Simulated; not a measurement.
# Charge state 0 of H_O in MgO (Fm-3m), part 2 of 2

How does the lattice of MgO (Fm-3m) respond to H_O at charge 0, and which states lie at the filling edge? The model is a cell of 54 host atoms with 1 O taken out and 1 H put in.

Plane-wave PAW DFT, r2SCAN; relaxation and single points of a defect supercell.

So far: Set-up; Relaxation, r2SCAN.

### Step 2. Relaxation, r2SCAN (continued)

Level of this step: plane-wave PAW DFT, r2SCAN; relaxation of all atoms of a defect supercell.

The steps of the relaxation:

```csv
step,energy less that of the first step (eV),largest force component (eV/Å)
1,0.0000,1.3612
2,-0.8567,0.5720
3,-1.1477,0.3565
4,-1.3052,0.1971
5,-1.3223,0.2585
6,-1.3321,0.1219
7,-1.3426,0.0279
8,-1.3428,0.0259
9,-1.3429,0.0090
```

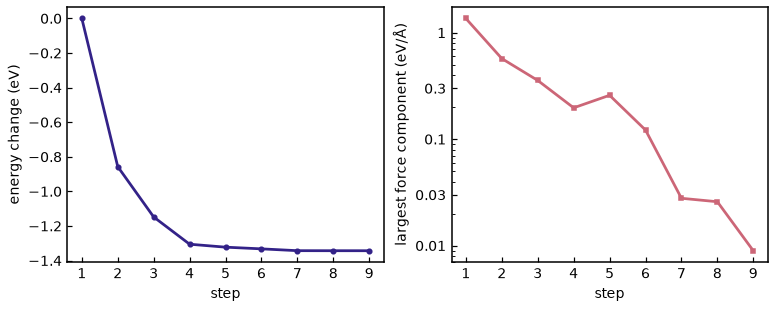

Energy and largest force along the relaxation.

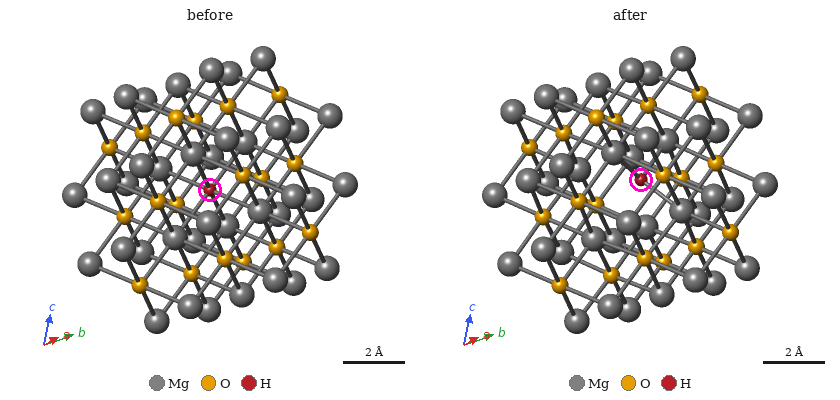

Before and after: the atoms that start within 5 Å of the centre. H28, which moves most, is ringed if it is among them.

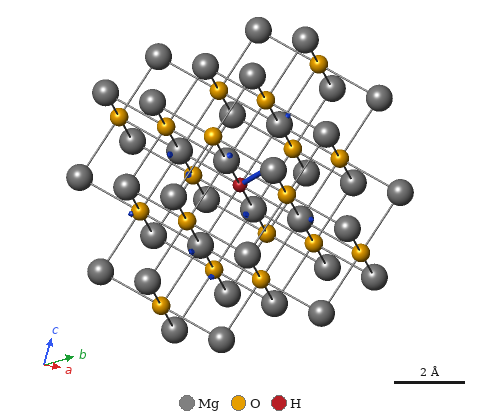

Displacements in the relaxation from the typed sites near the centre, exaggerated, the mean shift taken out; the longest in the cell stands for 0.58 Å.

The atoms that moved most (Å, from the sites as typed, ahead of the random displacement, the mean shift of all atoms taken out):

```csv
atom,dx,dy,dz,length
H28,0.337,0.338,0.336,0.584
Mg33,-0.039,-0.051,-0.038,0.075
Mg29,-0.039,-0.039,-0.051,0.075
Mg45,-0.051,-0.039,-0.038,0.075
O10,-0.003,-0.049,-0.048,0.069
O26,-0.048,-0.049,-0.003,0.069
O22,-0.048,-0.003,-0.048,0.069
Mg47,0.019,0.056,0.019,0.062
```

The largest force component ends at 0.0090 eV/Å, within the tolerance of 0.02 eV/Å. The energy fell by 1.34 eV, counted from the randomly displaced start.

Neighbours of H28 at the end:

```csv
atom,distance (Å)
Mg47,1.875
Mg35,1.875
Mg51,1.876
O30,2.545
Mg29,2.545
O46,2.546
Mg45,2.546
O34,2.546
Mg33,2.547
```

### Step 3. Single point on the relaxed structure

The relaxed structure is kept and the sampling changed to a 2×2×2 shifted mesh. This run also reports how far each state near the gap is spread, and the spin density at the nuclei.

The sampling is now a 2×2×2 shifted mesh.

Contents of q0_M1.point/input.yaml:

```yaml
crystal:
  checkpoint: "../q0_M1.relax.run"
  host: checkpoint
basis:
  ecutwfc: 500
  xc_grid: 2
hamiltonian:
  xc: r2scan
kpoints:
  mp_grid: { grid: [2, 2, 2], shift: [0.5, 0.5, 0.5] }
magnetization:
  spin_polarized: true
  initial_magnetization: 1
  spin_locking: { lock_magnetization: hard }
scf:
  occupations: { method: fermi_dirac, width: 0.01 }
  max_iter: 60
output:
  forces: true
  eigenvalues: true
  charged_corrections:
    epsilon: 3.23
    static_epsilon: 10.09
    defect_position: [0.5, 0.5, 0.5]
  eigenstates: { localisation: true }
  populations: true
  efg: {}
checkpoint:
  read: "../q0_M1.relax.run"
  write: "../q0_M1.point.run"
  compress: false
  write_wavefunctions: false
  write_every: 100000
```

Started as:

```
dft run input.yaml --threads 4 --pin off --max-ram 7536MiB --backend cpu --events-out ev --progress --plain --runs-dir out
```

Numbers of over 12 decimals in the logs are rounded to 6 here.

The log of the run:

```text
[...]
crystal.checkpoint: the structure is that of <dir>, a `relax` run, at its step 9: its result, under r2scan at a charge of 0 e; 54 atoms read, 0 with a starting moment; crystal.structure_sha256 for this input is
[...]
Crystal: 54 atoms, lattice volume = 501.666 Å³
Basis set: ecut = 500 eV, 12675 PW (Γ), exchange–correlation on 144×144×144 points (8 copies of the dense FFT grid, shifted against one another)
Bands: 268, of which v1, the nominal top of the filled ones, is band 214 counted from 1 (213 counted from 0)
Symmetry: 1 space group operations
[...]
k-points: 4 of 8 (time reversal used)
[...]
Stability of the state it starts from, as read at its close in the collinear treatment: not read, because the mixer in use, unlike msr1, does not test its closes by its own steps (another_mixer); its run was given moments
Starting moments: Σ|m| = 1 μB on 54 of 54 sites; this step starts from the density that it was given
[...]
SCF iter  10: F=-66896.486486 eV  HF=-66896.486486 eV  |F-HF|=6.26e-10  |Δ(HF+E_count)|=   1.34e-8  Δρ=8.56e-7 (↑8.31e-7 ↓8.56e-7)  dr2=8.97e-9  dr2_τ=1.65e-10  dr2_m=2.07e-10  M=1.000 μB ∫|m|=1.073 μB  ethr=1.64e-11  ⟨swp⟩=3.5  Hψ=5077  notcnv=0
SCF 1 converged in 10 iterations: F = -66896.486486 eV  dr2 = 8.97e-9
[...]
this state was not tested for a lower state beside it, because the mixer in use, unlike msr1, does not test its closes by its own steps (another_mixer; see scf.mixing.algorithm and scf.lower_state_search)
SCF converged after 10 iterations
Magnetization: 1.0000 μB (214.0000 up, 213.0000 down)
Absolute magnetization: 1.0726 μB (∫|ρ↑−ρ↓|, with the PAW one-centre terms)
[...]
Per-site moments (μB) at R_I (Å): [(0.000171194, 0.863882), (0.000740859, 0.865779), (0.00017636, 0.862587), [... 51 left out ...]
Free energy (F): -66896.486486 eV
[...]
Internal energy: -66896.486486 eV  (E = F + TS)
E sigma→0 (E₀):  -66896.486486 eV
Fermi energy:    13.382119 (↑ 13.562391, ↓ 10.709793) eV
[...]
--- Forces (eV/Å), atoms counted from 1 ---
  atom   1  Mg    -0.00110694    -0.00047170     0.00012999
  atom   2  O     -0.00068480     0.00094279     0.00008977
  [... 25 atoms left out ...]
  atom  28  H      0.05954473     0.05732797     0.06092126
  atom  29  Mg    -0.03266051    -0.03059092     0.11802241
  [... 2 atoms left out ...]
  atom  32  O      0.00161583    -0.00449928     0.01535044
  atom  33  Mg    -0.03093076     0.11787882    -0.03297563
  [... 1 atom left out ...]
  atom  35  Mg    -0.07733603     0.00368461     0.00749512
  [... 4 atoms left out ...]
  atom  40  O     -0.00711237     0.01437085     0.00668643
  [... 3 atoms left out ...]
  atom  44  O     -0.00531268     0.00342288     0.01576811
  atom  45  Mg     0.11686871    -0.02836829    -0.03238333
  [... 1 atom left out ...]
  atom  47  Mg     0.00225540    -0.07667229     0.00551198
  [... 3 atoms left out ...]
  atom  51  Mg     0.00707570     0.00655798    -0.07688764
  [... 3 atoms left out ...]
  max |Σ_I F_I| component: 2.73e-2 eV/Å
--- PAW observables at the nuclei: V_zz in 10²¹ V/m², potentials from the cell's mean, atoms counted from 1 ---
  [... 54 lines on atoms farther from the defect left out ...]
  atom  28  H  V_zz =    -0.592475   η = 0.0052   by run symmetry: allowed
            electrostatic potential = -46.263335 V   contact ρ = 3.125056 e/Å³   contact ρ_s (e/Å³): all electrons +0.252064, valence +0.253947
  atom  29  Mg V_zz =    +0.704760   η = 0.9552   by run symmetry: allowed
[...]
atom  32  O  V_zz =    +0.792339   η = 0.5478   by run symmetry: allowed
[...]
atom  33  Mg V_zz =    +0.701021   η = 0.9673   by run symmetry: allowed
[...]
atom  35  Mg V_zz =    -0.619282   η = 0.7599   by run symmetry: allowed
[...]
atom  40  O  V_zz =    +0.793554   η = 0.5511   by run symmetry: allowed
[...]
atom  44  O  V_zz =    +0.795038   η = 0.5463   by run symmetry: allowed
[...]
atom  45  Mg V_zz =    +0.702320   η = 0.9656   by run symmetry: allowed
[...]
atom  47  Mg V_zz =    -0.621404   η = 0.7571   by run symmetry: allowed
[...]
atom  51  Mg V_zz =    -0.617471   η = 0.7741   by run symmetry: allowed
[...]
--- Band table (eV; the first three rows and the last of 8) ---
[...]
[... further k-points left out ...]
--- Löwdin populations: 54 sites ---
  site symbol       q [e]    m [muB]
     0     Mg      8.4355     0.0002
     1      O      7.4197     0.0006
  [... 25 atoms left out ...]
    27      H      1.6723     0.0392
    28     Mg      8.5769     0.1432
  [... 2 atoms left out ...]
    31      O      7.4176     0.0059
    32     Mg      8.5775     0.1439
  [... 1 atom left out ...]
    34     Mg      8.4485     0.0026
  [... 4 atoms left out ...]
    39      O      7.4176     0.0059
  [... 3 atoms left out ...]
    43      O      7.4176     0.0059
    44     Mg      8.5774     0.1438
  [... 1 atom left out ...]
    46     Mg      8.4485     0.0026
  [... 3 atoms left out ...]
    50     Mg      8.4484     0.0025
  [... 3 atoms left out ...]
  spilling = 0.009467 (of n_electrons = 427.000000)
```

Run time: 2.7 min. Hardware: 4 threads of Arm Neoverse V1, shared host; peak memory 3.9 GiB.

The column dr2 measures how far the density is from self-consistency, as an energy; F and HF (Harris–Foulkes) agree once it is small.

Under r2SCAN at a 2×2×2 shifted mesh the largest force component on this structure is 0.12 eV/Å, so it isn't at rest in these settings.

From eigenstates.tsv, first k-point; energies on the run's zero. The participation number counts the atoms that a state is spread over, of 54; bands count from 0.

```csv
spin,band,energy (eV),occupation,participation,largest share on,share
down,207,7.118,1.00,22.0,O36,0.06
down,208,7.283,1.00,25.0,O22,0.06
down,209,7.283,1.00,25.0,O26,0.06
down,210,7.470,1.00,11.5,H28,0.23
down,211,7.558,1.00,26.0,O52,0.06
down,212,7.558,1.00,26.1,O26,0.05
down,213,13.828,0.00,47.8,H28,0.05
down,214,14.921,0.00,19.1,H28,0.15
down,215,15.392,0.00,12.8,H28,0.20
down,216,15.393,0.00,12.8,H28,0.20
down,217,16.063,0.00,48.1,H28,0.03
up,208,7.264,1.00,25.7,O54,0.06
up,209,7.264,1.00,25.7,O54,0.06
up,210,7.358,1.00,18.9,H28,0.14
up,211,7.541,1.00,26.8,O52,0.05
up,212,7.541,1.00,26.8,O48,0.05
up,213,12.778,1.00,9.9,H28,0.21
up,214,14.189,0.00,52.2,H28,0.03
up,215,15.160,0.00,12.3,H28,0.20
up,216,15.162,0.00,12.3,H28,0.20
up,217,15.918,0.00,50.8,O54,0.03
up,218,16.407,0.00,51.0,O10,0.03
```

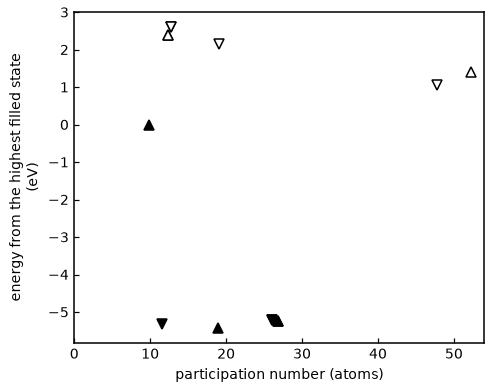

States next to the filling edge at the first k-point: energy against spread. Filled marks are occupied, open marks empty; triangles up and down are the spins.

Under r2SCAN at the first k-point of a 2×2×2 shifted mesh, the highest filled state is spin up, spread over 10 of 54 atoms, and the lowest empty one, 1.05 eV above it, is spin down, spread over 48 of 54 atoms.

Valence electrons by atom (Löwdin), nearest atoms first, with the excess over far atoms of the same element, which can also hold differences between inequivalent host sites (the log counts sites from 0):

```csv
atom,distance from the centre (Å),electrons,excess
H28,0.58,1.672,-
Mg45,2.15,8.577,0.139
Mg51,2.15,8.448,0.010
Mg47,2.16,8.449,0.010
Mg33,2.16,8.578,0.139
Mg29,2.16,8.577,0.138
Mg35,2.17,8.448,0.010
O44,2.94,7.418,-0.005
```

The largest moments in the atoms' spheres: H28 0.08, O26 0.04, O10 0.04, O22 0.04, Mg33 0.03, Mg45 0.03 μB.

Isotropic hyperfine couplings from the contact spin densities (Fermi contact term with core polarisation, no dipolar part), the largest:

```csv
atom,isotope,distance from the centre (Å),contact spin density (e/Å³),A (MHz)
H28,1H,0.58,0.252,167.0
O26,17O,3.04,1.02,-91.5
O10,17O,3.05,1.02,-91.2
O22,17O,3.04,1.01,-91.1
Mg33,25Mg,2.16,1.46,-59.2
Mg45,25Mg,2.15,1.46,-59.2
Mg29,25Mg,2.16,1.45,-58.9
O30,17O,3.00,0.265,-23.8
O46,17O,2.99,0.263,-23.6
O34,17O,3.00,0.262,-23.6
```

From the caveats of place-levels on the r2SCAN run of this state at a 2×2×2 shifted mesh, each cut to its opening words:

- charge 0 (1 μB): its alignment with the host at atomic sites is doubtful: the cell is too small to show whether the defect's potential has decayed: take a larger one
- charge 0 (1 μB): flagged: stability check not made

### Step 4. Outcome

* charge: 0
* total moment: 1.00 μB, locked in the input
* energy gained in the first finished relaxation of this state as set up: 1.34 eV, from the randomly displaced start
* largest displacement from the ideal sites: 0.58 Å
* neighbours of H28: Mg 1.87, Mg 1.88, Mg 1.88, O 2.54, Mg 2.55, O 2.55, Mg 2.55, O 2.55, Mg 2.55 Å
* move of H28 off its site: 0.58 Å
* highest filled state at the first k-point: spin up, spread over 10 of 54 atoms
* lowest empty state at the first k-point: 1.05 eV above it, spin down, spread over 48 of 54 atoms
* largest contact hyperfine coupling: 167 MHz (1H, H28)

**Reading.** At charge 0 the cell relaxes by 1.34 eV from its start (a figure that depends in part on that start) in its first finished relaxation; after the last one (r2SCAN) atoms stand up to 0.58 Å from the ideal sites; at the first k-point the highest filled state is spread over 10 of 54 atoms and the lowest empty one lies 1.05 eV above it. place-levels (r2SCAN) holds charge 0 at 1 μB, and puts (+1/0) at 5.87 eV and (0/−1) at 5.96 eV above the valence top, with a gap of 5.68 eV. The energy fell by 1.343 eV from the randomly displaced start; against the sites as typed, H28 ends farthest off, by 0.58 Å, once the mean shift is taken out. Keep in mind: the images are only 8.9 Å apart; r2SCAN makes the gap too small and tends to spread out bound carriers; force components of up to 0.12 eV/Å remain in a run at the final settings.

[Logs are printed without paths, hosts, clocks, repeated set-up lines and the standing remarks that a program may print on its own settings, such as how far it seeks lower states.]

[Hosts, paths, dates, database ids (printed as entryN), source tags and the programs' standing remarks are cut or masked in the printed files.]

[A defect's name tells the site on which it was built; relaxed atoms can leave that site.]

[For some hosts the program warned that the k-mesh of the response run may be too coarse for force constants and the static dielectric constant; such warnings are not shown here.]
